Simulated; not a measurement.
# fcc Au(111) / fcc Cu(111) interface: transmission and 2AR

How much resistance does one fcc Au(111) / fcc Cu(111) interface add to a current across the layers? Experiment: current-perpendicular-to-plane resistances of sputtered multilayers at 4.2 K give 2AR = 0.3 ± 0.01 fΩ m² (J. Bass, CPP magnetoresistance of magnetic multilayers: a critical review, arXiv:1511.07387 (2015), Table 10). Those interfaces are textured, rough and intermixed over some layers.

Method: plane-wave DFT, PBE, PAW files; ballistic transport by layer matching (Landauer), zero bias, in the first sound run; inputs show where later runs differ.

### Step 1. The starting structure

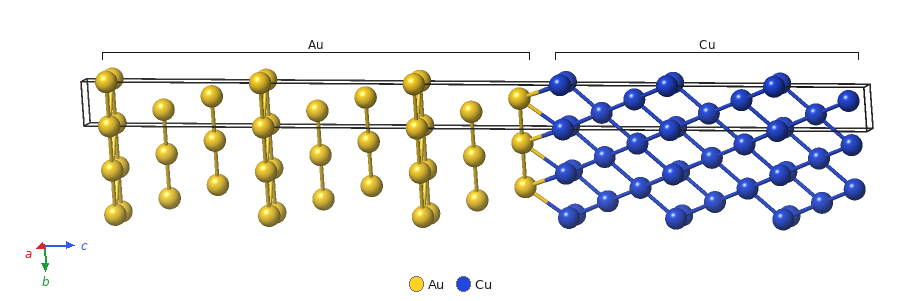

The starting structure, seen from the side, with the c axis across the page (gold yellow, copper blue). 1×3×1 cells are drawn. Some periodic images of atoms are drawn too.

The cell holds 18 atoms: 9 Au and 9 Cu. Cell: a = 2.720 Å, b = 2.720 Å, c = 40.410 Å, α = 90.0°, β = 90.0°, γ = 120.0°. It derives from Au and Cu. Regions: Au, 9 atoms (9 Au); Cu, 9 atoms (9 Cu). The structure's axis is c.

### Step 2. Transmission: PBE

Both metals share one in-plane lattice, the mean of the two, each at its own atomic volume. The two leads are named in the middle of each metal, so that only one of the cell's two interfaces is crossed. The mesh across the current, 52×52, is finer than the density's, because channels open and close sharply across the zone. Energies from -0.27 to 0.27 eV in steps of 0.036 eV cover the slope of the Fermi function at 300 K, so the program can form a conductance.

The input, input.yaml:

```yaml
crystal:
  lattice:
    - [2.71996048, 0.0, 0.0]
    - [-1.35998024, 2.355554873, 0.0]
    - [0.0, 0.0, 40.4100037908]
  atoms:
    - { symbol: Au, position: [0.0, 0.0, 0.0247463476] }
    - { symbol: Au, position: [0.3333333333, 0.6666666667, 0.0902426575] }
    - { symbol: Au, position: [0.6666666667, 0.3333333333, 0.1557389674] }
    - { symbol: Au, position: [0.0, 0.0, 0.2212352774] }
    - { symbol: Au, position: [0.3333333333, 0.6666666667, 0.2867315873] }
    - { symbol: Au, position: [0.6666666667, 0.3333333333, 0.3522278972] }
    - { symbol: Au, position: [0.0, 0.0, 0.4177242072] }
    - { symbol: Au, position: [0.3333333333, 0.6666666667, 0.4832205171] }
    - { symbol: Au, position: [0.6666666667, 0.3333333333, 0.548716827] }
    - { symbol: Cu, position: [0.0, 0.0, 0.6042723826] }
    - { symbol: Cu, position: [0.3333333333, 0.6666666667, 0.6498871838] }
    - { symbol: Cu, position: [0.6666666667, 0.3333333333, 0.6955019849] }
    - { symbol: Cu, position: [0.0, 0.0, 0.7411167861] }
    - { symbol: Cu, position: [0.3333333333, 0.6666666667, 0.7867315873] }
    - { symbol: Cu, position: [0.6666666667, 0.3333333333, 0.8323463885] }
    - { symbol: Cu, position: [0.0, 0.0, 0.8779611897] }
    - { symbol: Cu, position: [0.3333333333, 0.6666666667, 0.9235759909] }
    - { symbol: Cu, position: [0.6666666667, 0.3333333333, 0.969190792] }
kpoints:
  mp_grid: { grid: [16, 16, 1] }
hamiltonian:
  xc: pbe
scf:
  occupations: { method: fermi_dirac, width: 0.1 }
output:
  transmission:
    leads: [[3, 4], [12, 13]]
    kmesh: [52, 52]
    e_range: [-0.27, 0.27]
    de: 0.036
  write_potential: true
  write_density: true
  volumetric_format: npy
  elf: true
```

On the command line:

```
$ dft run input.yaml --threads 4 --pin off --max-ram 15360MiB --backend cpu --events-out ev --progress --plain --runs-dir out
```

Numbers of over 12 decimals in the logs are rounded to 6 here.

The log of the run:

```text
Engine: dft, aarch64-unknown-linux-gnu
Pseudopotentials: kind: paw
Pseudopotential: Au, paw, valence charge 19, recommended cutoff 420 eV (normal), Au.paw
Pseudopotential: Cu, paw, valence charge 19, recommended cutoff 420 eV (normal), Cu.paw
Functional definition: PBE
  parameter kappa = 0.804
  parameter beta = 0.066725
  exchange = pbe_x(kappa = kappa, mu = beta*pi^2/3)
  correlation = pbe_c(beta = beta)
Crystal: 18 atoms, lattice volume = 258.908 Å³
Basis set: ecut = 420 eV, 5109 PW (Γ)
Bands: 206, of which v1, the nominal top of the filled ones, is band 171 counted from 1 (170 counted from 0)
Symmetry: 12 space group operations
Space group: P-3m1 (ITA 164), of the structure as read, at distance tolerance 6.4e-5 Å
k-points: 30 of 256
Non-local potential: Au, projectors of the file, l = 0: 3, l = 1: 2, l = 2: 2, l = 3: 1
Non-local potential: Cu, projectors of the file, l = 0: 3, l = 1: 2, l = 2: 3, l = 3: 1
PAW form: soft (Blöchl's): semilocal exchange-correlation on the pseudo side does not see the compensation charge
PAW one-centre angular grid: Au, 590 points (default); XC on 64 Gauss nodes
PAW one-centre angular grid: Cu, 590 points (default); XC on 64 Gauss nodes
Initial density: superposition of atomic densities (neutral atoms: chi_scale 0, normalization atom), corrected by the library's trained network
Initial wavefunctions: pseudopotential atomic-orbital guess
Functional: x = pbe(κ = 0.804, μ = 0.219515), c = pbe(β = 0.066725)
SCF iter   1: F=—  HF=-177968.451252 eV  |F-HF|=—  |Δ(HF+E_count)|=         —  Δρ=4.01e-3  dr2=1.55e0  ethr=1.77e-3  ⟨swp⟩=5.0  Hψ=19523  notcnv=0  defer=417
preconditioner: auto → Kerker (q_TF=auto, 2.858 Å⁻¹)  [metal: Δε(μ)=0.043 eV  Ē_g=10.755 eV  σ=0.100 eV  W_gap=0.11  n_scr=114 (ndim 8)  ℏωp=32.5 eV  f_vac=0.000  D(μ)=4.98/eV (n_scr^D=24)]
SCF iter   2: F=—  HF=-177968.448672 eV  |F-HF|=—  |Δ(HF+E_count)|=   2.58e-3  Δρ=1.82e-3  dr2=8.64e-1  ethr=4.52e-4  ⟨swp⟩=1.1  Hψ=7117  notcnv=0  defer=448
SCF iter   3: F=—  HF=-177968.444402 eV  |F-HF|=—  |Δ(HF+E_count)|=   4.27e-3  Δρ=2.35e-3  dr2=2.74e-1  ethr=2.52e-4  ⟨swp⟩=1.0  Hψ=5527  notcnv=0  defer=448
SCF iter   4: F=—  HF=-177968.440790 eV  |F-HF|=—  |Δ(HF+E_count)|=   3.61e-3  Δρ=7.24e-4  dr2=1.63e-2  ethr=8.01e-5  ⟨swp⟩=1.0  Hψ=5527  notcnv=0  defer=448
SCF iter   5: F=—  HF=-177968.440782 eV  |F-HF|=—  |Δ(HF+E_count)|=   8.58e-6  Δρ=1.38e-4  dr2=3.47e-3  ethr=4.75e-6  ⟨swp⟩=1.0  Hψ=5527  notcnv=0  defer=448
SCF iter   6: F=—  HF=-177968.440746 eV  |F-HF|=—  |Δ(HF+E_count)|=   3.53e-5  Δρ=9.73e-5  dr2=3.76e-4  ethr=1.01e-6  ⟨swp⟩=1.0  Hψ=5527  notcnv=0  defer=448
SCF iter   7: F=—  HF=-177968.440735 eV  |F-HF|=—  |Δ(HF+E_count)|=   1.10e-5  Δρ=1.33e-4  dr2=3.09e-4  ethr=1.10e-7  ⟨swp⟩=2.1  Hψ=8610  notcnv=0  defer=448
SCF iter   8: F=—  HF=-177968.440747 eV  |F-HF|=—  |Δ(HF+E_count)|=   1.14e-5  Δρ=4.19e-5  dr2=5.31e-5  ethr=9.02e-8  ⟨swp⟩=1.4  Hψ=5673  notcnv=0  defer=448
SCF iter   9: F=—  HF=-177968.441179 eV  |F-HF|=—  |Δ(HF+E_count)|=   4.32e-4  Δρ=1.43e-5  dr2=2.13e-5  ethr=1.55e-8  ⟨swp⟩=1.0  Hψ=5953  notcnv=0  defer=477
SCF iter  10: F=—  HF=-177968.441178 eV  |F-HF|=—  |Δ(HF+E_count)|=   5.53e-7  Δρ=4.88e-6  dr2=1.73e-6  ethr=6.22e-9  ⟨swp⟩=1.0  Hψ=5527  notcnv=0  defer=477
SCF iter  11: F=—  HF=-177968.441178 eV  |F-HF|=—  |Δ(HF+E_count)|=   3.30e-8  Δρ=4.00e-6  dr2=3.07e-7  ethr=5.07e-10  ⟨swp⟩=1.8  Hψ=5708  notcnv=0  defer=477
SCF iter  12: F=-177968.441178 eV  HF=-177968.441178 eV  |F-HF|=1.05e-7  |Δ(HF+E_count)|=   1.04e-8  Δρ=3.53e-6  dr2=9.90e-8  ethr=2.92e-11  ⟨swp⟩=9.3  Hψ=22946  notcnv=0
SCF 1 converged in 12 iterations: F = -177968.441178 eV  dr2 = 9.90e-8
  greatest PAW one-centre occupation: 1.000 electrons in one spin orbital (limit 2), on the Au atom at site 8 (counted from 0), in its partial waves of l = 0
transmission: 757 of 7560 steps passed
transmission: 1515 of 7560 steps passed
[...]
transmission: 7560 of 7560 steps passed
SCF converged after 12 iterations
Free energy (F): -177968.441178 eV
Harris-Foulkes:  -177968.441178 eV  (|F-HF|=1.05e-7)
Internal energy: -177968.278753 eV  (E = F + TS)
E sigma→0 (E₀):  -177968.359966 eV
Entropy (-TS):   -0.162426 eV (-9.024 meV/atom)
Fermi energy:    19.164210 eV
--- Per-component energies (eV) ---
  E_band       = -4964.682063
  E_kinetic    = 8158.034422
  E_local      = -140310.849488  (includes V_loc(G=0)·N_el)
  E_nonlocal   = 4179.445947
  E_hartree    = 66931.319678
  E_xc         = -2864.560648
  E_vxc        = -3526.184579  (∫ρ·V_xc dr)
  E_paw        = -102330.236574  (= ΣΔE_a)
  E_vpaw       = -7327.722415  (= ΣTr[D̂ρ^β])
  E_aug_tail   = 0.015386  (compensation charges beyond the density's cutoff)
  E_ewald      = -11731.447475
  E_smearing   = -0.162426  (= −TS)
  E_closure    = 0.000000  (closes the sum)
  Σ components = -177968.441178   (vs F -177968.441178, Δ=0.00e0)
--- Band table (eV; the first three rows and the last of 30) ---
  k-point 0: bands = [... 167 lower, 17.0948, 17.0948, 17.1701, 17.1701, 17.4245, 17.4245, 17.4408, 17.6180, ... 31 higher]
  k-point 1: bands = [... 167 lower, 17.1047, 17.1801, 17.2056, 17.3512, 17.4302, 17.5095, 17.5522, 17.6227, ... 31 higher]
  k-point 2: bands = [... 167 lower, 17.1451, 17.2057, 17.3066, 17.3821, 17.4456, 17.6359, 17.7209, 17.7543, ... 31 higher]
  k-point 29: bands = [... 167 lower, 21.6991, 21.8241, 22.0595, 22.2543, 22.4005, 22.4031, 22.5746, 22.7825, ... 31 higher]
--- Transmission ---
  basis      : 55 plane waves across, 30 finite elements along
  points     : 252, standing for a mesh of 52 x 52
  filling    : by the input's occupations and mesh, since the crystals that have channels conduct as metals do. If one of these is a semiconductor, that mesh has misplaced its level
  energies   : 16 from -0.270000 to 0.270000 eV about the Fermi level, 0.036000 eV apart; the leads are filled to 0.000000 eV, and channels, transmission and decay are at 0.018000 eV
  crystal 0  : Au1, at the sites [3, 4], period 2.6467 Å, over 23.82 Å; its Hamiltonian steps by up to 2.2 meV
    offset         : up to 0.0000 Å between an atom of the period and one for which it stands
    filled         : 22.7 meV under the level at which it is neutral
    channels       : 6.556953e-1 a spin
    conductance    : 7.9130e14 S/m² at 300 K; may be off by some 0.0 % by where its bands' edges are placed, 1.6 % from the k-mesh, 0.2 % from the distance to neutral
    slowest decay  : 0.0112 /Å at (0.0769, 0.0577)
  crystal 1  : Cu1, at the sites [12, 13], period 1.8433 Å, over 16.59 Å; its Hamiltonian steps by up to 7.2 meV
    offset         : up to 0.0000 Å between an atom of the period and one for which it stands
    filled         : 6.9 meV over the level at which it is neutral
    channels       : 9.134615e-1 a spin
    conductance    : 1.1040e15 S/m² at 300 K; may be off by some 0.0 % by where its bands' edges are placed, 1.1 % from the k-mesh, 0.0 % from the distance to neutral
    slowest decay  : 0.2376 /Å at (0.2885, 0.2885)
  junction   : crystal 0 to crystal 1, 12.21 to 30.17 Å
    transmission   : 6.159928e-1 a spin
    conductance    : 7.4217e14 S/m² at 300 K (7.5021e14 on every other point, 7.4217e14 on every other energy)
    error estimate : 0.0 % from the energy spacing and 0.0 % from band edges of the leads and from resonances (wavevectors taken as independent; lower de), 1.7 % from the k-mesh, 0.4 % from the steps of its leads' Hamiltonians or their offsets (lay more layers), 0.1 % from the distance to neutral
    resistance     : 2.6258e-4 Ω µm² beyond half of each lead's own
```

Wall time 2 min (4 threads of Arm Neoverse V1, shared host); peak memory 1.9 GiB; 7.4 min of CPU time.

Reading the cycles: dr2 is the Hartree energy of the density residual (eV), the measure of convergence; HF is the Harris–Foulkes estimate of the energy, which meets the free energy F at convergence.

This step gave:

| Quantity | Value |
| --- | --- |
| free energy | -177968.4412 eV |
| energy at zero smearing | -177968.3600 eV |
| Fermi energy | 19.16 eV |
| cell area | 6.407 Å² |
| step of the lead's potential | 2.2 meV |
| ballistic conductance of the lead | 7.91e14 S/m² |
| estimated errors of the lead's conductance | 0, 1.6, 0.2 % (band edges, k-mesh, distance from neutral) |
| lead conductance per cell | 0.6543 G₀ |
| step of the upper lead's potential | 7.2 meV |
| ballistic conductance of the upper lead | 1.10e15 S/m² |
| conductance of the junction | 7.42e14 S/m² |
| junction conductance per cell | 0.6137 G₀ |
| estimated errors of the junction's conductance | 0, 0, 1.7, 0.4, 0.1 % (energy step, band edges, k-mesh, leads' steps, distance from neutral) |
| area resistance that the stack adds (contact term taken off, spin by spin) | 0.2626 fΩ m² |

Per spin. The transmission, zone mean by energy, zero at the Fermi level:

| energy (eV) | transmission, zone mean |
| --- | --- |
| -0.270 | 0.591 |
| -0.234 | 0.592 |
| -0.198 | 0.595 |
| -0.162 | 0.594 |
| -0.126 | 0.600 |
| -0.090 | 0.604 |
| -0.054 | 0.608 |
| -0.018 | 0.616 |
| 0.018 | 0.616 |
| 0.054 | 0.615 |
| 0.090 | 0.614 |
| 0.126 | 0.614 |
| 0.162 | 0.618 |
| 0.198 | 0.617 |
| 0.234 | 0.620 |
| 0.270 | 0.623 |

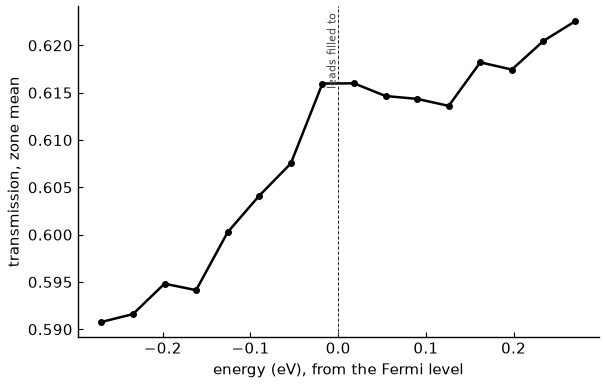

Transmission, zone mean against energy.

Per spin. The open channels, zone mean by energy, zero at the Fermi level:

| energy (eV) | lead | upper lead |
| --- | --- | --- |
| -0.270 | 0.622 | 0.880 |
| -0.234 | 0.622 | 0.880 |
| -0.198 | 0.631 | 0.880 |
| -0.162 | 0.627 | 0.893 |
| -0.126 | 0.636 | 0.911 |
| -0.090 | 0.642 | 0.911 |
| -0.054 | 0.647 | 0.911 |
| -0.018 | 0.660 | 0.913 |
| 0.018 | 0.656 | 0.913 |
| 0.054 | 0.656 | 0.913 |
| 0.090 | 0.656 | 0.913 |
| 0.126 | 0.656 | 0.913 |
| 0.162 | 0.669 | 0.929 |
| 0.198 | 0.665 | 0.942 |
| 0.234 | 0.669 | 0.942 |
| 0.270 | 0.673 | 0.942 |

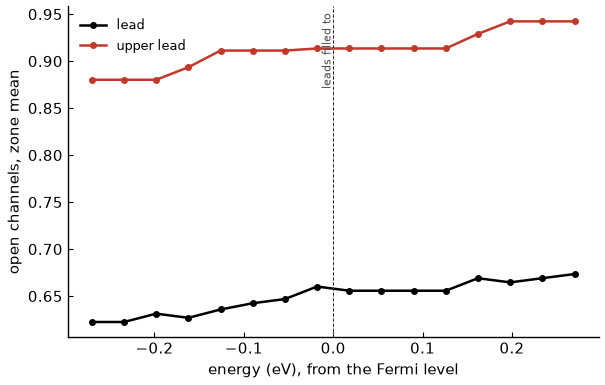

Open channels, zone mean, plotted against energy.

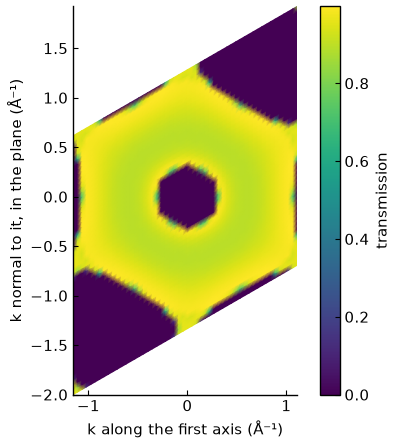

Transmission over k1 and k2. At -0.0180 eV from the Fermi level (the log's summary may quote the solved energy on the other side of it).

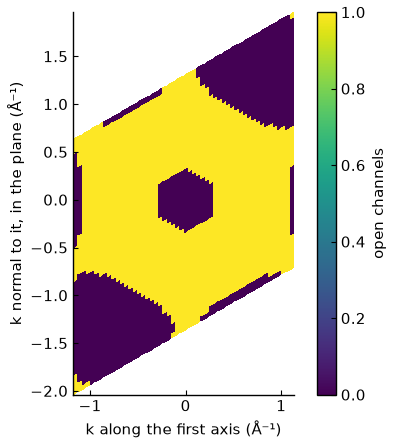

Open channels over k1 and k2. At -0.0180 eV from the Fermi level (the log's summary may quote the solved energy on the other side of it).

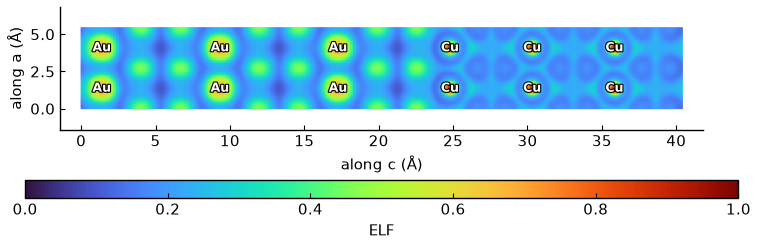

ELF in the ca plane at fractional y = 0.000, with atoms of Au and Cu within 0.2 Å of it. It is the smooth field of the valence electrons, not physical close to the nuclei. The map starts off the cell's origin, so that atoms lie inside it.

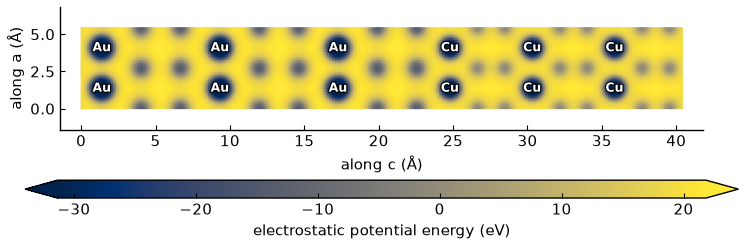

Electrostatic potential energy in the ca plane at fractional y = 0.000, with atoms of Au and Cu within 0.2 Å of it. With pseudopotentials it is smooth inside the atoms' cores, unlike the true potential. The map starts off the cell's origin, so that atoms lie inside it.

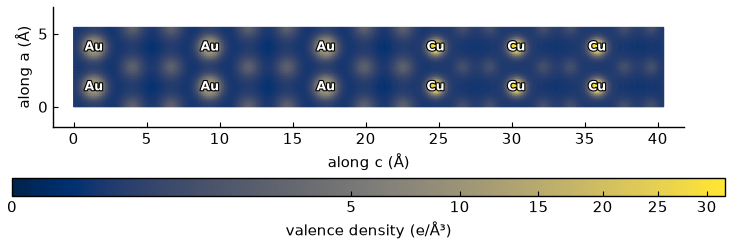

Valence density in the ca plane at fractional y = 0.000, with atoms of Au and Cu within 0.2 Å of it. It is the smooth field of the valence electrons, not physical close to the nuclei. The map starts off the cell's origin, so that atoms lie inside it. The colour scale is stretched toward low values.

The larger of the two leads' potential steps is 7.2 meV from period to period, small in itself. The program estimates the junction's conductance to 1.7 % from the k-mesh, 0.1 % from the leads' distance from neutral and 0.4 % from their steps.

### Step 3. Resistance: PBE

This step: plane-wave DFT, PBE, PAW files; ballistic transport by layer matching (Landauer), zero bias; specific resistance of one interface, 1/T less the mean of the leads' 1/N.

This step gave:

```yaml
area_resistance: 0.2633 fΩ m²
t_over_the_leads_mean_channel_count: 0.7828
twice_the_interface_resistance_2ar_or_2ar_star_for_magnets: 0.5265 fΩ m²
```

Twice the interface resistance is 0.527 fΩ m² here, against 0.3 measured.

By hand, with T and the leads' channels N averaged over the energies near the Fermi level: RA = A (h/2e²)(1/T − ½[1/N₁ + 1/N₂]) = 6.407×10⁻²⁰ m² × 12 906 Ω × (1/0.6135 − ½[1/0.6546 + 1/0.9129]) = 0.263 fΩ m².

### Step 4. Transmission: PBE, coarse mesh, least span asked of the mesh across the current 40 Å

The same cell on a mesh a third as fine shows what a quick run would give. To save time only the energies from -0.06 to 0.06 eV are solved. The mesh is 18×18 and the cutoff, the files' own for this level, 420 eV.

This step: plane-wave DFT, PBE, PAW files; ballistic transport by layer matching (Landauer), zero bias.

input.yaml: that of step 2 with these lines changed.

```diff
@@ -33,5 +33,5 @@
     leads: [[3, 4], [12, 13]]
-    kmesh: [52, 52]
-    e_range: [-0.27, 0.27]
-    de: 0.036
+    kmesh: [18, 18]
+    e_range: [-0.06, 0.06]
+    de: 0.04
   write_potential: true
@@ -39,2 +39 @@
   volumetric_format: npy
-  elf: true
```

The log of the run:

```text
[...]
Crystal: 18 atoms, lattice volume = 258.908 Å³
Basis set: ecut = 420 eV, 5109 PW (Γ)
Bands: 206, of which v1, the nominal top of the filled ones, is band 171 counted from 1 (170 counted from 0)
Symmetry: 12 space group operations
[...]
k-points: 30 of 256
[...]
SCF iter   1: F=—  HF=-177968.451252 eV  |F-HF|=—  |Δ(HF+E_count)|=         —  Δρ=4.01e-3  dr2=1.55e0  ethr=1.77e-3  ⟨swp⟩=5.0  Hψ=19523  notcnv=0  defer=417
[...]
SCF iter  12: F=-177968.441178 eV  HF=-177968.441178 eV  |F-HF|=1.05e-7  |Δ(HF+E_count)|=   1.04e-8  Δρ=3.53e-6  dr2=9.90e-8  ethr=2.92e-11  ⟨swp⟩=9.3  Hψ=22946  notcnv=0
SCF 1 converged in 12 iterations: F = -177968.441178 eV  dr2 = 9.90e-8
[...]
transmission: 113 of 1110 steps passed
transmission: 225 of 1110 steps passed
[...]
transmission: 1110 of 1110 steps passed
SCF converged after 12 iterations
Free energy (F): -177968.441178 eV
[...]
Internal energy: -177968.278753 eV  (E = F + TS)
E sigma→0 (E₀):  -177968.359966 eV
Entropy (-TS):   -0.162426 eV (-9.024 meV/atom)
Fermi energy:    19.164210 eV
[...]
--- Band table (eV; the first three rows and the last of 30) ---
  k-point 0: bands = [... 167 lower, 17.0948, 17.0948, 17.1701, 17.1701, 17.4245, 17.4245, 17.4408, 17.6180, ... 31 higher]
  k-point 1: bands = [... 167 lower, 17.1047, 17.1801, 17.2056, 17.3512, 17.4302, 17.5095, 17.5522, 17.6227, ... 31 higher]
  k-point 2: bands = [... 167 lower, 17.1451, 17.2057, 17.3066, 17.3821, 17.4456, 17.6359, 17.7209, 17.7543, ... 31 higher]
  k-point 29: bands = [... 167 lower, 21.6991, 21.8241, 22.0595, 22.2543, 22.4005, 22.4031, 22.5746, 22.7825, ... 31 higher]
--- Transmission ---
  basis      : 55 plane waves across, 30 finite elements along
  points     : 37, standing for a mesh of 18 x 18
[...]
channels       : 6.574074e-1 a spin
    conductance    : none, the energies end too early or step too widely for 300 K: set another output.transmission.e_range or a lower de, or, where they end at an eighth of basis.ecutwfc, a higher one
    slowest decay  : 0.0312 /Å at (0.1111, 0.0000)
[...]
channels       : 9.382716e-1 a spin
[...]
slowest decay  : 0.5878 /Å at (0.3333, 0.2778)
  junction   : crystal 0 to crystal 1, 12.21 to 30.17 Å
    transmission   : 6.075037e-1 a spin
[...]
```

Elapsed: 40 s, on 4 threads; peak memory 1.9 GiB; 2.6 min of CPU time.

The run finished; it serves as a test, and its numbers are not taken as the result.

### Step 5. Resistance: PBE, coarse mesh

This step: plane-wave DFT, PBE, PAW files; ballistic transport by layer matching (Landauer), zero bias; specific resistance of one interface, 1/T less the mean of the leads' 1/N.

This step gave:

```yaml
area_resistance: 0.2856 fΩ m²
t_over_the_leads_mean_channel_count: 0.7642
twice_the_interface_resistance_2ar_or_2ar_star_for_magnets: 0.5713 fΩ m²
```

Twice the interface resistance is 0.571 fΩ m² here, against 0.527 in the first run; 76.4 % of the two leads' mean channel count pass, 78.3 % before.

[end of part 1 of 3]

[Logs are printed without paths, hosts, clocks, repeated set-up lines and the standing remarks that a program may print on its own settings, such as how far it seeks lower states.]

[Hosts, paths, dates, database ids (printed as entryN), source tags and the programs' standing remarks are cut or masked in the printed files.]
